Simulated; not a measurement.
**Run report: PdP₂, single-point calculation**

PdP₂ (C2/c, 6 atoms in the cell), computed with DFT PBE, scalar-relativistic, plane waves, PAW, no spin polarisation.

The structure derives from a Materials Project entry. Figures and captions count atoms from 1; the log counts them from 0 in places.

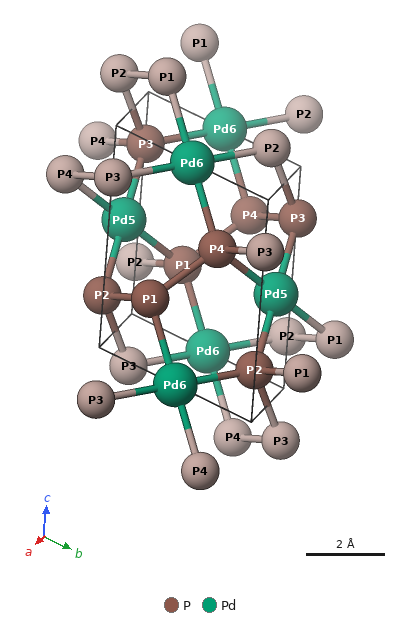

**Figure 1.** The input geometry (ball-and-stick view of the cell of the calculation, seen slightly off an axis; neighbours outside the cell are drawn fainter; atoms are numbered from 1 in the order of the input).

### The input
```yaml
crystal:
  lattice:
    - [3.4348890475, -2.9395760272, -0.0133955017]
    - [3.4348890475, 2.9395760272, -0.0133955017]
    - [-3.1011461545, 0.0, 5.0118327462]
  atoms:
    - { symbol: P, position: [0.0640537981, 0.3111361357, 0.3343091313] }
    - { symbol: P, position: [0.6888638643, 0.9359462019, 0.1656908687] }
    - { symbol: P, position: [0.3111361357, 0.0640537981, 0.8343091313] }
    - { symbol: P, position: [0.9359462019, 0.6888638643, 0.6656908687] }
    - { symbol: Pd, position: [0.5, 0.0, 0.5] }
    - { symbol: Pd, position: [0.0, 0.5, 0.0] }
basis:
  ecutwfc: 420
  ecutrho_ratio: 4
kpoints:
  mp_grid: { grid: [8, 8, 6] }
hamiltonian:
  xc: pbe
scf:
  occupations: { method: gaussian, width: 0.05 }
output:
  forces: true
  stress: true
  eigenvalues: true
  eigenstates:
    kpoints:
      - [0.166666667, -0.166666667, 0.0]
      - [0.173226822, -0.160106512, -0.005922753]
      - [0.160106512, -0.173226822, 0.005922753]
      - [0.16105249, -0.16105249, 0.0]
      - [0.172280843, -0.172280843, 0.0]
      - [0.166641083, -0.16669225, 0.009571895]
      - [0.16669225, -0.166641083, -0.009571895]
      - [0.167335574, -0.158058114, -0.004188019]
      - [0.165997759, -0.175275219, 0.004188019]
      - [0.171287306, -0.162046027, 0.002580333]
      - [0.162046027, -0.171287306, -0.002580333]
      - [0.162678754, -0.162714935, 0.006768352]
      - [0.170654579, -0.170618399, -0.006768352]
      - [0.167198057, -0.159652584, 0.002106833]
      - [0.166135277, -0.17368075, -0.002106833]
      - [0.25, 0.25, 0.4]
      - [0.256560155, 0.256560155, 0.394077247]
      - [0.243439845, 0.243439845, 0.405922753]
      - [0.244385823, 0.255614177, 0.4]
      - [0.255614177, 0.244385823, 0.4]
      - [0.249974416, 0.249974416, 0.409571895]
      - [0.250025584, 0.250025584, 0.390428105]
      - [0.250668908, 0.258608552, 0.395811981]
      - [0.249331092, 0.241391448, 0.404188019]
      - [0.25462064, 0.25462064, 0.402580333]
      - [0.24537936, 0.24537936, 0.397419667]
      - [0.246012087, 0.253951732, 0.406768352]
      - [0.253987913, 0.246048268, 0.393231648]
      - [0.25053139, 0.257014083, 0.402106833]
      - [0.24946861, 0.242985917, 0.397893167]
    de_dk: true
    e_range: [-0.7566580756707, 0.8096939903666]
```

Run as:
```bash
dft run input.yaml --threads 8 --pin off --max-ram 15360MiB --backend cpu --events-out ev --progress --plain --runs-dir out
```

### Log
```
Engine: dft, x86_64-unknown-linux-gnu
Pseudopotentials: kind: paw
Pseudopotential: P, paw, valence charge 5, recommended cutoff 420 eV (normal), P.paw
Pseudopotential: Pd, paw, valence charge 18, recommended cutoff 420 eV (normal), Pd.paw
Functional definition: PBE
  parameter kappa = 0.804
  parameter beta = 0.06672455060314922
  exchange = pbe_x(kappa = kappa, mu = beta*pi^2/3)
  correlation = pbe_c(beta = beta)
Crystal: 6 atoms, lattice volume = 100.966 Å³
Basis set: ecut = 420 eV, 1979 PW (Γ), exchange–correlation on 64×64×80 points (8 copies of the dense FFT grid, shifted against one another)
Bands: 34, of which v1, the nominal top of the filled ones, is band 28 counted from 1 (27 counted from 0)
Symmetry: 4 space group operations
Space group: C2/c (ITA 15), of the structure as read, at distance tolerance 4.7e-5 Å
k-points: 114 of 384
Non-local potential: P, projectors of the file, l = 0: 2, l = 1: 2, l = 2: 2
Non-local potential: Pd, projectors of the file, l = 0: 2, l = 1: 2, l = 2: 2, l = 3: 1
PAW form: soft (Blöchl's): semilocal exchange-correlation on the pseudo side does not see the compensation charge
PAW one-centre angular grid: P, 110 points (default); XC on 64 Gauss nodes
PAW one-centre angular grid: Pd, 590 points (default); XC on 64 Gauss nodes
Initial density: superposition of atomic densities (neutral atoms: chi_scale 0, normalization atom), corrected by the library's trained network
Initial wavefunctions: pseudopotential atomic-orbital guess
Functional: x = pbe(κ = 0.804, μ = 0.2195149727645171), c = pbe(β = 0.06672455060314922)
SCF iter   1: F=—  HF=-16971.186582 eV  |F-HF|=—  |Δ(HF+E_count)|=         —  Δρ=4.39e-3  dr2=6.55e-3  ethr=1.77e-3  ⟨swp⟩=8.5  Hψ=19139  notcnv=0
preconditioner: auto → Resta (q_TF=auto, 2.473 Å⁻¹)  ε∞=9.7  [insulator: Δε(μ)=0.413 eV  Ē_g=7.918 eV  σ=0.050 eV  W_gap=1.00  n_scr=26 (ndim 8)  ℏωp=23.4 eV  f_vac=0.000  D(μ)=0.00/eV (n_scr^D=0)  ε∞_Penn≈9.7]
SCF iter   2: F=—  HF=-16971.183524 eV  |F-HF|=—  |Δ(HF+E_count)|=   3.06e-3  Δρ=2.24e-3  dr2=2.06e-3  ethr=1.17e-5  ⟨swp⟩=3.1  Hψ=7592  notcnv=0  defer=41
SCF iter   3: F=—  HF=-16971.183483 eV  |F-HF|=—  |Δ(HF+E_count)|=   4.08e-5  Δρ=4.42e-4  dr2=2.27e-4  ethr=3.67e-6  ⟨swp⟩=2.4  Hψ=6945  notcnv=0  defer=41
SCF iter   4: F=—  HF=-16971.183462 eV  |F-HF|=—  |Δ(HF+E_count)|=   2.07e-5  Δρ=1.55e-4  dr2=3.24e-5  ethr=4.06e-7  ⟨swp⟩=2.3  Hψ=5079  notcnv=0  defer=41
SCF iter   5: F=—  HF=-16971.183467 eV  |F-HF|=—  |Δ(HF+E_count)|=   5.08e-6  Δρ=4.90e-5  dr2=2.99e-6  ethr=5.79e-8  ⟨swp⟩=2.0  Hψ=5628  notcnv=0  defer=41
SCF iter   6: F=—  HF=-16971.183468 eV  |F-HF|=—  |Δ(HF+E_count)|=   3.99e-7  Δρ=1.21e-5  dr2=1.34e-7  ethr=5.35e-9  ⟨swp⟩=2.1  Hψ=5535  notcnv=0  defer=41
SCF iter   7: F=—  HF=-16971.183468 eV  |F-HF|=—  |Δ(HF+E_count)|=   1.64e-7  Δρ=2.24e-6  dr2=5.93e-9  ethr=2.39e-10  ⟨swp⟩=2.0  Hψ=5991  notcnv=0  defer=41
SCF iter   8: F=—  HF=-16971.183468 eV  |F-HF|=—  |Δ(HF+E_count)|=   7.86e-9  Δρ=5.07e-7  dr2=3.57e-10  ethr=1.06e-11  ⟨swp⟩=2.0  Hψ=6010  notcnv=0  defer=41
SCF iter   9: F=—  HF=-16971.183468 eV  |F-HF|=—  |Δ(HF+E_count)|=  1.75e-10  Δρ=1.16e-7  dr2=2.57e-11  ethr=1.00e-12  ⟨swp⟩=2.1  Hψ=5522  notcnv=0  defer=41
SCF iter  10: F=-16971.183468 eV  HF=-16971.183468 eV  |F-HF|=3.64e-12  |Δ(HF+E_count)|=  7.28e-12  Δρ=3.72e-8  dr2=2.05e-12  ethr=1.00e-12  ⟨swp⟩=11.9  Hψ=21867  notcnv=0
SCF 1 converged in 10 iterations: F = -16971.183468 eV  dr2 = 2.05e-12
  greatest PAW one-centre occupation: 0.999 electrons in one spin orbital (limit 2), on the Pd atom at site 5 (counted from 0), in its partial waves of l = 0
```

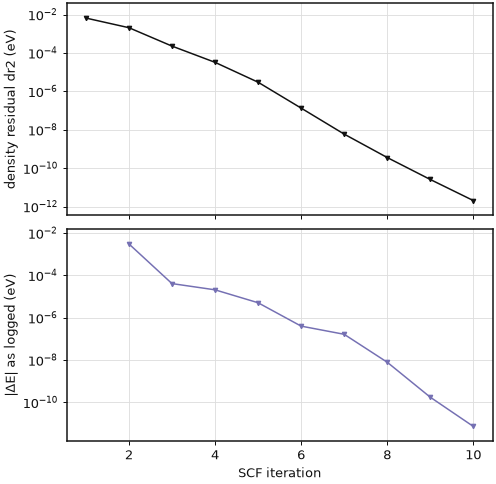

**Figure 2.** Convergence of the self-consistent field: density residual dr2 and size of the energy change against the SCF iteration. The residual falls at every step.

```
NSCF: frozen V_eff on 30 k-points
SCF converged after 10 iterations
Free energy (F): -16971.183468 eV
Harris-Foulkes:  -16971.183468 eV  (|F-HF|=3.64e-12)
Internal energy: -16971.183468 eV  (E = F + TS)
E sigma→0 (E₀):  -16971.183468 eV
Fermi energy:    11.648863 eV
--- Per-component energies (eV) ---
  E_band       = -503.452218
  E_kinetic    = 1312.781644
  E_local      = -5894.165799  (includes V_loc(G=0)·N_el)
  E_nonlocal   = 564.408784
  E_hartree    = 2435.772173
  E_xc         = -586.623539
  E_vxc        = -670.865795  (∫ρ·V_xc dr)
  E_paw        = -9776.269687  (= ΣΔE_a)
  E_vpaw       = -687.155741  (= ΣTr[D̂ρ^β])
  E_aug_tail   = 0.000427  (compensation charges beyond the density's cutoff)
  E_ewald      = -5027.087470
  E_smearing   = -0.000000  (= −TS)
  E_closure    = -0.000000  (closes the sum)
  Σ components = -16971.183468   (vs F -16971.183468, Δ=0.00e0)
--- Forces (eV/Å), atoms counted from 1 ---
  atom   1  P      0.01226581    -0.00513294     0.00486465
  atom   2  P     -0.01226581    -0.00513294    -0.00486465
  atom   3  P      0.01226581     0.00513294     0.00486465
  atom   4  P     -0.01226581     0.00513294    -0.00486465
  atom   5  Pd     0.00000000     0.00000000     0.00000000
  atom   6  Pd     0.00000000     0.00000000     0.00000000
  max |Σ_I F_I| component: 1.39e-17 eV/Å
--- Stress (GPa, compression-positive) ---
        1.791726       0.000000       0.036840
        0.000000       1.710552       0.000000
        0.036840       0.000000       1.839521
  P = ⅓ Tr σ = 1.7806 GPa (17.806 kbar)
--- Band table (eV; the first three rows and the last of 114) ---
  k-point 0: bands = ["-73.4508", "-73.4481", "-39.4052", "-39.4014", "-39.3752", "-39.3732", "-38.7710", "-38.7281", "-2.9635", "0.8066", "0.8220", "4.2808", "4.8361", "5.5163", "6.6072", "6.7948", "7.3207", "7.3383", "7.7182", "7.8418", "8.2378", "8.2491", "8.2648", "8.2785", "8.9834", "9.0486", "10.0647", "11.3243", "12.5596", "13.6725", "14.0769", "15.4397", "15.8158", "15.8535"]
  k-point 1: bands = ["-73.4506", "-73.4482", "-39.4049", "-39.4016", "-39.3751", "-39.3733", "-38.7681", "-38.7310", "-2.8315", "-0.0996", "1.5980", "3.9853", "5.1212", "5.6009", "6.4808", "6.8107", "7.0036", "7.4695", "7.5976", "7.9045", "8.1584", "8.2143", "8.8802", "8.8920", "8.9309", "8.9931", "9.8852", "10.9227", "12.4609", "13.9550", "14.2411", "14.7437", "15.7548", "15.9170"]
  k-point 2: bands = ["-73.4501", "-73.4487", "-39.4042", "-39.4022", "-39.3747", "-39.3737", "-38.7603", "-38.7389", "-2.4431", "-1.0169", "2.2275", "3.4031", "5.7846", "5.7946", "6.1786", "6.4920", "7.0754", "7.3113", "7.8299", "8.0403", "8.3085", "8.5228", "8.7621", "8.8173", "9.2690", "9.4265", "9.9576", "10.3576", "12.5822", "13.7433", "14.0987", "14.4937", "15.1188", "15.3874"]
  k-point 113: bands = ["-73.4494", "-73.4494", "-39.4034", "-39.4034", "-39.3743", "-39.3743", "-38.7498", "-38.7498", "-1.3117", "-1.3117", "2.1270", "2.1270", "4.7945", "4.7945", "6.2825", "6.2825", "7.4126", "7.4126", "7.9416", "7.9416", "8.7531", "8.7531", "8.9887", "8.9887", "9.4821", "9.4821", "9.8053", "9.8053", "13.8824", "13.8824", "15.7005", "15.7005", "16.1473", "16.1473"]
```

### Results in brief

- outcome: converged
- space group (tolerance 0.01 Å): C2/c (15)
- electrons treated: 56
- free energy: −16971.1835 eV
- Fermi energy: 11.649 eV
- gap on the k-point mesh: 0.41 eV
- pressure: 1.78 GPa
- largest force (length of the vector): 0.014 eV/Å
- hardware: 8 threads of Intel Xeon @ 2.50GHz (Skylake/Cascade Lake), 189 GiB of memory available, shared host
- wall time: 20 s (CPU time 70 s)
- peak memory: 0.69 GiB
